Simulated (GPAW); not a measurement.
**How BaF2 (Frankdicksonite) absorbs and reflects light**

Wanted: where BaF2 (Frankdicksonite) starts to absorb, how strongly, and its refractive index.

Program: GPAW 26.7.0. Level of theory: DFT, PBE, plane-wave PAW (GPAW data sets), scalar-relativistic, RPA, optical limit. Results are calculated unless marked as measured.

### 1. Set-up

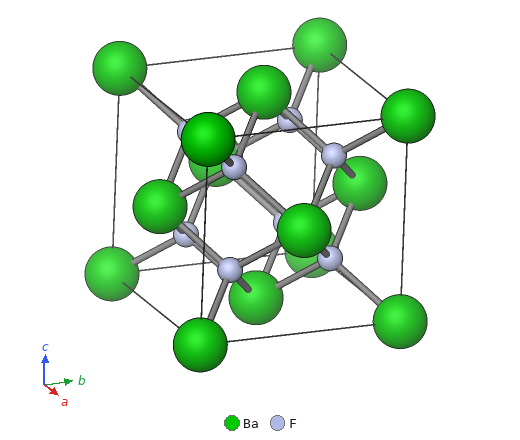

The cell as given, slightly off an axis (barium green, fluorine light blue). This picture shows the conventional cell, with its axes. Some periodic images of atoms are drawn too.

Structure file:

```xyz
3
Lattice="0.0000 3.1000 3.1000 3.1000 0.0000 3.1000 3.1000 3.1000 0.0000" Properties=species:S:1:pos:R:3 pbc="T T T"
Ba    0.0000    0.0000    0.0000
F     4.6501    4.6501    4.6501
F     1.5500    1.5500    1.5500
```

### 2. Dielectric function, RPA

Transitions between filled and empty bands, summed over the zone, give the optical response, so mesh, band count and broadening shape it.

The induced potential is part of this response.

The input, df.py:

```python
from gpaw.response.df import DielectricFunction

df = DielectricFunction('full.gpw', frequencies={'type': 'nonlinear', 'domega0': 0.03, 'omega2': 8},
                        ecut=50,
                        eta=0.15,
                        nbands=41,
                        txt='df.txt')
for direction in ['x']:
    df.get_dielectric_function(xc='RPA', direction=direction, filename=f'df_{direction}.csv')
```

Launch:

```sh
$ OMP_NUM_THREADS=1 python df.py
```

The log of the run:

```text
Using integrator: PointIntegrator
NonLinearFrequencyDescriptor(from 0.000 to 59.990 eV, 488 points)
Nonperiodic BCs:  [False False False]
Using integrator: PointIntegrator
NonLinearFrequencyDescriptor(from 0.000 to 59.990 eV, 488 points)
Nonperiodic BCs:  [False False False]

Calculating chi0 body with:
    Ground state adapter containing:
    Number of spins: 1
    Number of kpoints: 512
    Number of irreducible kpoints: 29
    Number of completely occupied states: 12
    Number of partially occupied states: 12

    Linear response parametrization:
    q_c: [0.0, 0.0, 0.0]
    Number of frequency points: 488
    Planewave cutoff: 50.0
    Number of bands: 41
    Number of planewaves: 59
    Broadening (eta): 0.15

Integrating chi0 body.

Symmetries of q_c:
    Direct symmetries (Uq -> q): 48
    Indirect symmetries (TUq -> q): 0
In total 48 allowed symmetries.

29 groups of equivalent kpoints. 94.3359375% reduction.

Integral kind: spectral function

Calculating chi0 optical extensions with:
    Ground state adapter containing:
    Number of spins: 1
    Number of kpoints: 512
    Number of irreducible kpoints: 29
    Number of completely occupied states: 12
    Number of partially occupied states: 12

    Linear response parametrization:
    Number of frequency points: 488
    Planewave cutoff: 50.0
    Number of bands: 41
    Number of planewaves: 59
    Broadening (eta): 0.15
Integrating chi0 head and wings.

Symmetries of q_c:
    Direct symmetries (Uq -> q): 48
    Indirect symmetries (TUq -> q): 0
In total 48 allowed symmetries.

29 groups of equivalent kpoints. 94.3359375% reduction.

Integral kind: spectral function wings
```

It took 8.2 s on 1 thread of Intel Xeon Platinum 8488C (Sapphire Rapids), shared host; peak memory 0.3 GiB.

Read-outs, printed or worked out from the files:

```
electronic dielectric constant ε∞, mean over x, y and z (by symmetry where fewer were run) : 2.242
main peak of Im epsilon, first axis                                                        : 9.799 eV
```

The Im ε, E ∥ x has structure finer than the step of the table below, so its rows give means over 1 eV, whole bins alone (the curve runs from 0 to 14.0 eV). Peaks (eV: height): 9.8: 3.79, 11.9: 2.38.

Values under the direct gap are tails of Lorentzian lines. Table of Im ε, E ∥ x by photon energy; means over each step:

| photon energy (eV) | Im ε, E ∥ x |
| --- | --- |
| 1 | 0.00256 |
| 2 | 0.00544 |
| 3 | 0.00909 |
| 4 | 0.0144 |
| 5 | 0.0234 |
| 6 | 0.0451 |
| 7 | 0.241 |
| 8 | 0.780 |
| 9 | 1.75 |
| 10 | 3.26 |
| 11 | 2.13 |
| 12 | 1.91 |
| 13 | 0.724 |

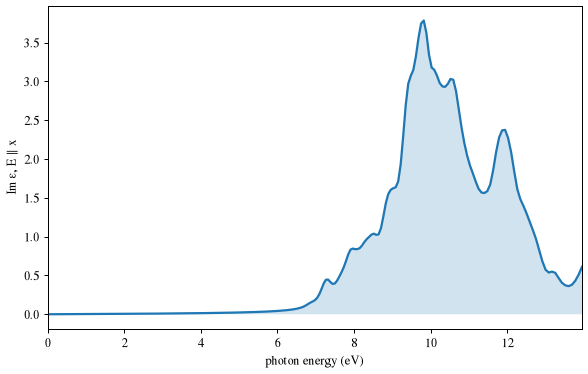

Im ε, E ∥ x, plotted against photon energy.

The Re ε, E ∥ x by photon energy:

| photon energy (eV) | Re ε, E ∥ x |
| --- | --- |
| 0 | 2.24 |
| 1 | 2.25 |
| 2 | 2.28 |
| 3 | 2.32 |
| 4 | 2.40 |
| 5 | 2.52 |
| 6 | 2.73 |
| 7 | 3.18 |
| 8 | 3.39 |
| 9 | 3.79 |
| 10 | 1.84 |
| 11 | 0.691 |
| 12 | 0.559 |
| 13 | 0.488 |

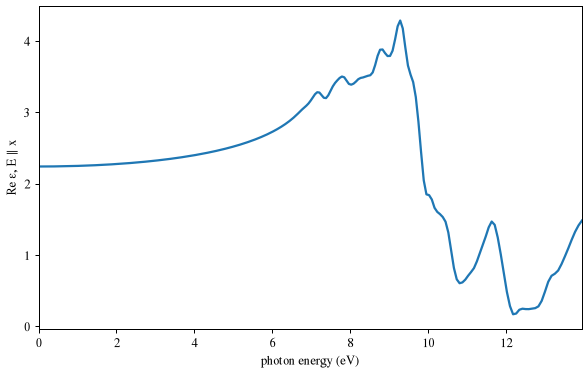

Re ε, E ∥ x against photon energy.

The reflectivity at normal incidence, E ∥ x has structure finer than the step of the table below, so its rows give means over 1 eV, whole bins alone (the curve runs from 0 to 14.0 eV). Peaks (eV: height): 9.8: 19.3, 12.1: 17.4.

Reflectivity at normal incidence, E ∥ x against photon energy; means over each step:

| photon energy (eV) | reflectivity at normal incidence, E ∥ x (%) |
| --- | --- |
| 1 | 4.00 |
| 2 | 4.12 |
| 3 | 4.32 |
| 4 | 4.65 |
| 5 | 5.17 |
| 6 | 6.08 |
| 7 | 7.84 |
| 8 | 9.68 |
| 9 | 13.3 |
| 10 | 17.3 |
| 11 | 13.4 |
| 12 | 14.0 |
| 13 | 6.66 |

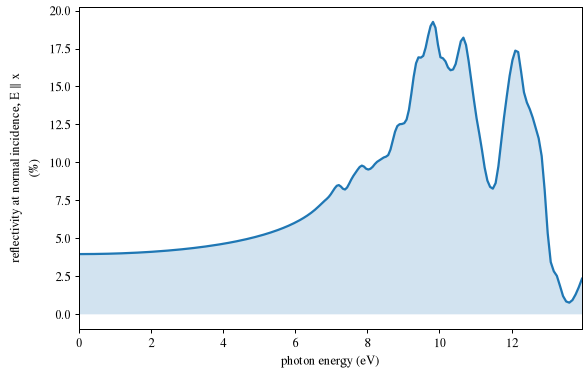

Reflectivity at normal incidence, E ∥ x against photon energy.

The Im ε, E ∥ x has structure finer than the step of the table below, so its rows give means over 1 eV, whole bins alone (the curve runs from 0 to 14.0 eV). Peaks (eV: height): without local fields 9.8: 4.19, 11.9: 2.59; with local fields 9.8: 3.79, 11.9: 2.38.

Values under the direct gap are tails of Lorentzian lines. The Im ε, E ∥ x by photon energy; means over each step:

| photon energy (eV) | without local fields | with local fields |
| --- | --- | --- |
| 1 | 0.00299 | 0.00256 |
| 2 | 0.00635 | 0.00544 |
| 3 | 0.0106 | 0.00909 |
| 4 | 0.0166 | 0.0144 |
| 5 | 0.0268 | 0.0234 |
| 6 | 0.0509 | 0.0451 |
| 7 | 0.263 | 0.241 |
| 8 | 0.860 | 0.780 |
| 9 | 1.93 | 1.75 |
| 10 | 3.62 | 3.26 |
| 11 | 2.34 | 2.13 |
| 12 | 2.04 | 1.91 |
| 13 | 0.754 | 0.724 |

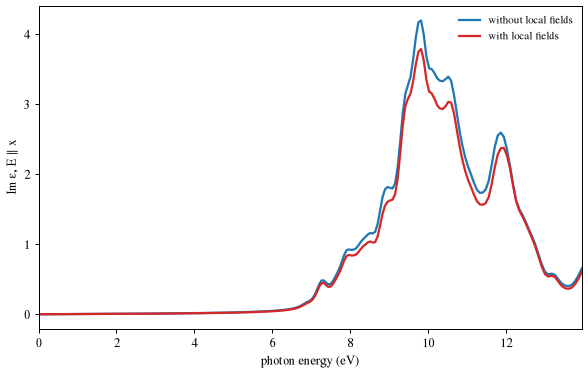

Im ε, E ∥ x against photon energy.

Refractive index n and extinction k against photon energy:

| photon energy (eV) | n | k |
| --- | --- | --- |
| 0 | 1.50 | 0 |
| 1 | 1.50 | 8.5e-4 |
| 2 | 1.51 | 0.00179 |
| 3 | 1.52 | 0.00296 |
| 4 | 1.55 | 0.00459 |
| 5 | 1.59 | 0.00724 |
| 6 | 1.65 | 0.0129 |
| 7 | 1.78 | 0.0539 |
| 8 | 1.86 | 0.227 |
| 9 | 1.99 | 0.406 |
| 10 | 1.67 | 0.971 |
| 11 | 1.18 | 0.834 |
| 12 | 1.21 | 0.951 |
| 13 | 0.788 | 0.364 |

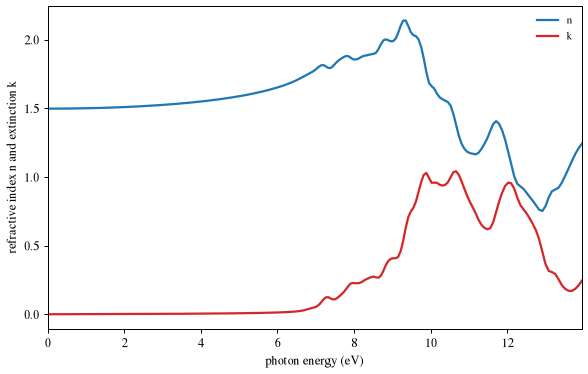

Refractive index n and extinction k, plotted against photon energy.

At chosen wavelengths:

| wavelength (nm) | n | k | R (%) | 1/α |
| --- | --- | --- | --- | --- |
| 1550 | 1.50 | 0.001 | 4.0 | 183 µm |
| 1064 | 1.50 | 0.001 | 4.0 | 85 µm |
| 532 | 1.51 | 0.002 | 4.2 | 20 µm |
| 450 | 1.52 | 0.003 | 4.3 | 14 µm |
| 365 | 1.53 | 0.004 | 4.4 | 8.2 µm |
| 308 | 1.55 | 0.005 | 4.7 | 5.3 µm |
| 193 | 1.69 | 0.019 | 6.7 | 811 nm |

Below the direct gap, k and the depth come from the tails of the Lorentzian lines, not from transitions.

### 3. Results

* electronic dielectric constant ε∞, mean over x, y and z (by symmetry where fewer were run) (RPA): 2.24
* main peak of Im epsilon, first axis: 9.80 eV

At this level (PBE, RPA) BaF2 has ε∞ = 2.24 and n = 1.50 at 1550 nm, and Im ε peaks at 9.8 eV. Local fields change the static value along x from 2.46 to 2.24 (-9 %). Distinct maxima of Im ε, read by a parabola through the highest points, lie at 9.80 eV (3.8) and 11.91 eV (2.4). Excitons and phonon-assisted transitions are missing; PBE gaps are as a rule too small, which pulls the onset down and ε∞ up. Spin-orbit coupling is left out although heavy atoms are present. The sum runs over mesh points, so small or evenly spaced maxima can still be ripples of the mesh. In this version of GPAW the matrix elements of the optical limit are incomplete, which can lower ε − 1 by up to a tenth where first-row anions or d states rule, and shift it by more in d metals.

[Machine, clock and banner lines and Python warnings are left out of the logs.]

[Logs are printed without paths, hosts, clocks, repeated set-up lines and the standing remarks that a program may print on its own settings, such as how far it seeks lower states.]

[Hosts, paths, dates, database ids (printed as entryN), source tags and the programs' standing remarks are cut or masked in the printed files.]
